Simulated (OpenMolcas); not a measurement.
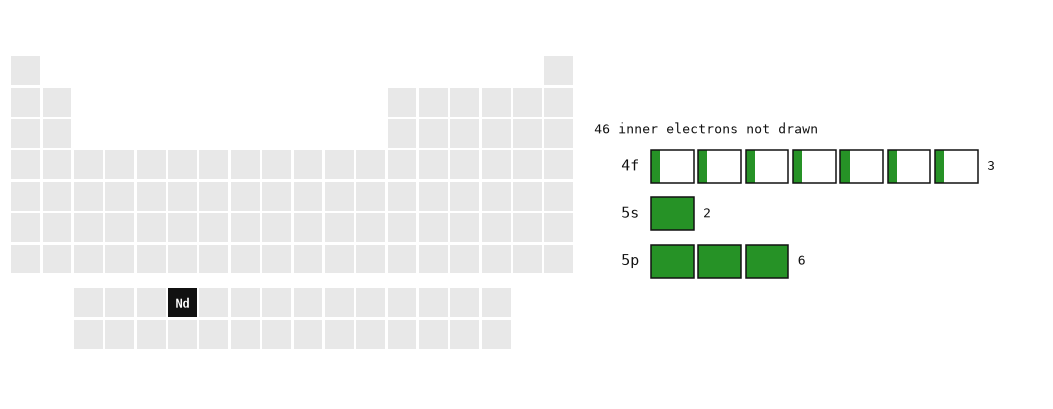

Left, the place of neodymium in the periodic table; right, the outer shells of the leading configuration of the lowest level: a box for each of the 2l + 1 orbitals, shaded by the share of the shell that is filled, with the electron count at the right.

## Run report: Nd³⁺, multiconfigurational calculation (part 1 of 2)

Nd³⁺, among 12 point charges of −0.5 e at 2.36 Å, cuboctahedron (Oh), whose field is part of the energies. Computed at this level: state-averaged CASSCF, active space 3 electrons in the shell 4f, basis ANO-RCC-VTZP, DKH2 scalar Hamiltonian, spin-orbit coupling by RASSI with atomic mean-field integrals (OpenMolcas).

### Input
```
&GATEWAY
Coord
1

Nd 0.0 0.0 0.0
Basis=ANO-RCC-VTZP
Group=XYZ
NoMove
AngMom=0.0 0.0 0.0
AMFI
XField
6 Angstrom 0
1.668772 1.668772 0.000000 -0.500000
1.668772 -1.668772 0.000000 -0.500000
0.000000 1.668772 1.668772 -0.500000
0.000000 1.668772 -1.668772 -0.500000
1.668772 0.000000 1.668772 -0.500000
1.668772 0.000000 -1.668772 -0.500000
&SEWARD
&RASSCF
FileOrb=start.orb
Symmetry=2
Spin=4
nActEl=3 0 0
Inactive=15 12
Ras2=0 7
CIRoot=35 35 1
SDav=35
CIMx=300
Iter=120 100
PrWF=0.3
OrbListing=Nothing
MaxOrb=0
>>> COPY $Project.JobIph JOB001
&RASSCF
FileOrb=start.orb
Symmetry=2
Spin=2
nActEl=3 0 0
Inactive=15 12
Ras2=0 7
CIRoot=112 112 1
SDav=112
CIMx=300
Iter=120 100
PrWF=0.3
OrbListing=Nothing
MaxOrb=0
CIOnly
>>> COPY $Project.JobIph JOB002
&RASSI
NrOfJobIphs=2 35 89
1 2 3 4 5 6 7 8 9 10 11 12 13 14 15 16 17 18 19 20 21 22 23 24 25 26 27
28 29 30 31 32 33 34 35
1 2 3 4 5 6 7 8 9 10 11 12 13 14 15 16 17 18 19 20 21 22 23 24 25 26 27
28 29 30 31 32 33 34 35 36 37 38 39 40 41 42 43 44 45 46 47 48 49 50 51
52 53 54 55 56 57 58 59 60 61 62 63 64 65 66 67 68 69 70 71 72 73 74 75
76 77 78 79 80 81 82 83 84 85 86 87 88 89
IphNames
JOB001
JOB002
EJob
SpinOrbit
DIPRint=1.0
SOCoupling=1000.0
Subsets=2
Property=9
'ANGMOM' 1 'ANGMOM' 2 'ANGMOM' 3 'MLTPL  1' 1 'MLTPL  1' 2 'MLTPL  1' 3
'AMFI' 1 'AMFI' 2 'AMFI' 3
SOProperty=3
'ANGMOM' 1 'ANGMOM' 2 'ANGMOM' 3
```

The file start.orb holds starting orbitals from an earlier step. A driver script formed the levels outside the program, from RASSI's spin-orbit matrix and the active-space energies, averaged over the components of each term or state.

Launched with:
```bash
OMP_NUM_THREADS=1 MOLCAS_MEM=2252 MOLCAS_PROJECT=a pymolcas a.inp > a.log  # once for each step of the input, in one work folder
```

### Log (extracts)
```
--- SEWARD ---
Basis set label: ND.ANO-RCC...8S7P5D3F2G1H.

      Electronic valence basis set:
      ------------------
      Associated Effective Charge  60.000000 au
      Associated Actual Charge     60.000000 au
      Nuclear Model: Point charge

      Shell  nPrim  nBasis  Cartesian Spherical Contaminant
         s      25       8        X
         p      22       7        X
         d      15       5                 X
         f      11       3                 X
         g       4       2                 X
         h       2       1                 X
                  Relativistic Douglas-Kroll-Hess integrals:
                    - DKH order of Hamiltonian: 2
                    - DKH order of Properties : 0
                  Atomic mean-field integrals
--- RASSCF ---
Wave function specifications:
      -----------------------------

      Number of closed shell electrons          54
      Number of electrons in active shells       3
      Max number of holes in RAS1 space          0
      Max nr of electrons in RAS3 space          0
      Number of inactive orbitals               27
      Number of active orbitals                  7
      Number of secondary orbitals              70
      Spin quantum number                      1.5
      State symmetry                             2
Orbital specifications:
      -----------------------

      Symmetry species                           1   2
                                                ag  au
      Frozen orbitals                            0   0
      Inactive orbitals                         15  12
      Active orbitals                            0   7
      RAS1 orbitals                              0   0
      RAS2 orbitals                              0   7
      RAS3 orbitals                              0   0
      Secondary orbitals                        36  34
      Deleted orbitals                           0   0
      Number of basis functions                 51  53
      Number of CSFs                            35
      Number of root(s) required                35
      Iter CI   SX   CI       RASSCF       Energy    max ROT     max BLB   max BLB  Level Ln srch  Step   QN
          iter iter root      energy       change     param      element    value   shift minimum  type update
 Nr of preliminary CI iterations:   1
      Total energies have been shifted. Add                -9000.00 au
        1   1   12    0  -618.61643856    0.00E+00   8.24E-02   11  24 2 -2.03E-01*  0.22   0.00    SX    NO
        2   1   13    0  -618.69296125   -7.65E-02* -4.65E-02   14  28 1  8.51E-02*  0.53   0.00    SX    NO
        3   1   12    0  -618.70682122   -1.39E-02* -1.58E-02    9  18 1 -3.42E-02*  0.40   0.00    SX    NO
        4   1   12    0  -618.70886872   -2.05E-03* -8.55E-03   15  18 1 -1.46E-02*  0.46   0.00    SX    NO
        5   1   11    0  -618.70928600   -4.17E-04* -2.31E-03   10  24 1 -6.45E-03*  0.43   0.70    QN   YES
        6   1    9    0  -618.70938177   -9.58E-05*  1.84E-04   10  20 2  6.62E-04*  0.44   1.02    QN   YES
        7   1    8    0  -618.70938244   -6.72E-07*  7.77E-05   10  20 2  2.10E-04*  0.44   1.42    LS   YES
        8   1    8    0  -618.70938250   -6.47E-08*  1.52E-04    9  18 1  7.06E-05   0.44   1.00    QN   YES
        9   1    7    0  -618.70938251   -1.11E-08*  7.97E-05   16  25 2 -1.57E-05   0.44   0.64    QN   YES
       10   1    6    0  -618.70938252   -7.40E-09   3.35E-06   10  24 1 -6.77E-06   0.44   0.95    QN   YES
      Convergence after 10 iterations
       11   1    6    0  -618.70938252   -2.09E-10   3.35E-06   12  16 2 -3.44E-06   0.44   0.95    QN   YES
      Natural orbitals and occupation numbers for root  1
      sym 2:   0.029776   0.860737   0.781647   0.730248   0.194543   0.264061   0.138988
      Natural orbitals and occupation numbers for root  2
      sym 2:   0.029874   0.730336   0.264048   0.860615   0.139005   0.194416   0.781706
      Natural orbitals and occupation numbers for root  3
      sym 2:   0.158074   0.842265   0.785251   0.198277   0.841818   0.016628   0.157686
::    RASSCF root number  1 Total energy:  -9618.77602291
::    RASSCF root number  2 Total energy:  -9618.77602291
::    RASSCF root number  3 Total energy:  -9618.77602291
::    RASSCF root number  4 Total energy:  -9618.77581437
::    RASSCF root number  5 Total energy:  -9618.77579910
::    RASSCF root number  6 Total energy:  -9618.77579910
::    RASSCF root number  7 Total energy:  -9618.77579910
::    RASSCF root number  8 Total energy:  -9618.77571035
::    RASSCF root number  9 Total energy:  -9618.77571035
::    RASSCF root number 10 Total energy:  -9618.77546325
::    RASSCF root number 11 Total energy:  -9618.77546325
::    RASSCF root number 12 Total energy:  -9618.77546325
::    RASSCF root number 13 Total energy:  -9618.77524647
::    RASSCF root number 14 Total energy:  -9618.70950976
::    RASSCF root number 15 Total energy:  -9618.70950976
::    RASSCF root number 16 Total energy:  -9618.70950976
::    RASSCF root number 17 Total energy:  -9618.70943335
::    RASSCF root number 18 Total energy:  -9618.70938346
::    RASSCF root number 19 Total energy:  -9618.70923989
::    RASSCF root number 20 Total energy:  -9618.70923989
::    RASSCF root number 21 Total energy:  -9618.70923989
::    RASSCF root number 22 Total energy:  -9618.67205234
::    RASSCF root number 23 Total energy:  -9618.67162442
::    RASSCF root number 24 Total energy:  -9618.67162442
::    RASSCF root number 25 Total energy:  -9618.67162442
::    RASSCF root number 26 Total energy:  -9618.67131371
::    RASSCF root number 27 Total energy:  -9618.67131371
::    RASSCF root number 28 Total energy:  -9618.67124203
::    RASSCF root number 29 Total energy:  -9618.67124203
::    RASSCF root number 30 Total energy:  -9618.67124203
--- RASSCF ---
Wave function specifications:
      -----------------------------

      Number of closed shell electrons          54
      Number of electrons in active shells       3
      Max number of holes in RAS1 space          0
      Max nr of electrons in RAS3 space          0
      Number of inactive orbitals               27
      Number of active orbitals                  7
      Number of secondary orbitals              70
      Spin quantum number                      0.5
      State symmetry                             2
Orbital specifications:
      -----------------------

      Symmetry species                           1   2
                                                ag  au
      Frozen orbitals                            0   0
      Inactive orbitals                         15  12
      Active orbitals                            0   7
      RAS1 orbitals                              0   0
      RAS2 orbitals                              0   7
      RAS3 orbitals                              0   0
      Secondary orbitals                        36  34
      Deleted orbitals                           0   0
      Number of basis functions                 51  53
      Number of CSFs                           112
      Number of root(s) required               112
      Iter CI   SX   CI       RASSCF       Energy    max ROT     max BLB   max BLB  Level Ln srch  Step   QN
          iter iter root      energy       change     param      element    value   shift minimum  type update
 Nr of preliminary CI iterations:   1
        1   1    0    0 -9618.60908152    0.00E+00   0.00E+00   16  32 2 -6.93E-03*  0.00   0.00    SX    NO
      Natural orbitals and occupation numbers for root  1
      sym 2:   0.401934   0.426267   0.435533   0.490175   0.402022   0.417361   0.426708
      Natural orbitals and occupation numbers for root  2
      sym 2:   0.401941   0.490178   0.426689   0.426307   0.417365   0.402013   0.435508
      Natural orbitals and occupation numbers for root  3
      sym 2:   0.417388   0.490198   0.435355   0.401951   0.401990   0.426654   0.426465
::    RASSCF root number  1 Total energy:  -9618.71050815
::    RASSCF root number  2 Total energy:  -9618.71050815
::    RASSCF root number  3 Total energy:  -9618.71050815
::    RASSCF root number  4 Total energy:  -9618.71048958
::    RASSCF root number  5 Total energy:  -9618.71048958
::    RASSCF root number  6 Total energy:  -9618.71036720
::    RASSCF root number  7 Total energy:  -9618.71036720
::    RASSCF root number  8 Total energy:  -9618.71036720
::    RASSCF root number  9 Total energy:  -9618.71035493
::    RASSCF root number 10 Total energy:  -9618.71035493
::    RASSCF root number 11 Total energy:  -9618.71035493
::    RASSCF root number 12 Total energy:  -9618.68881331
::    RASSCF root number 13 Total energy:  -9618.68881331
::    RASSCF root number 14 Total energy:  -9618.68881331
::    RASSCF root number 15 Total energy:  -9618.68879714
::    RASSCF root number 16 Total energy:  -9618.68879714
::    RASSCF root number 17 Total energy:  -9618.68877921
::    RASSCF root number 18 Total energy:  -9618.68877921
::    RASSCF root number 19 Total energy:  -9618.68877921
::    RASSCF root number 20 Total energy:  -9618.68876741
::    RASSCF root number 21 Total energy:  -9618.67737773
::    RASSCF root number 22 Total energy:  -9618.67737773
::    RASSCF root number 23 Total energy:  -9618.67737773
::    RASSCF root number 24 Total energy:  -9618.67733207
::    RASSCF root number 25 Total energy:  -9618.67733207
::    RASSCF root number 26 Total energy:  -9618.67729170
::    RASSCF root number 27 Total energy:  -9618.67729170
::    RASSCF root number 28 Total energy:  -9618.67729170
::    RASSCF root number 29 Total energy:  -9618.67718807
::    RASSCF root number 30 Total energy:  -9618.67706880
```

(Continued in part 2.) Outcome of the run: converged.

Run time: the OpenMolcas run behind this took 37 s on one thread of Intel Xeon Platinum 8488C (Sapphire Rapids). The host was shared with other jobs, which can slow a run.
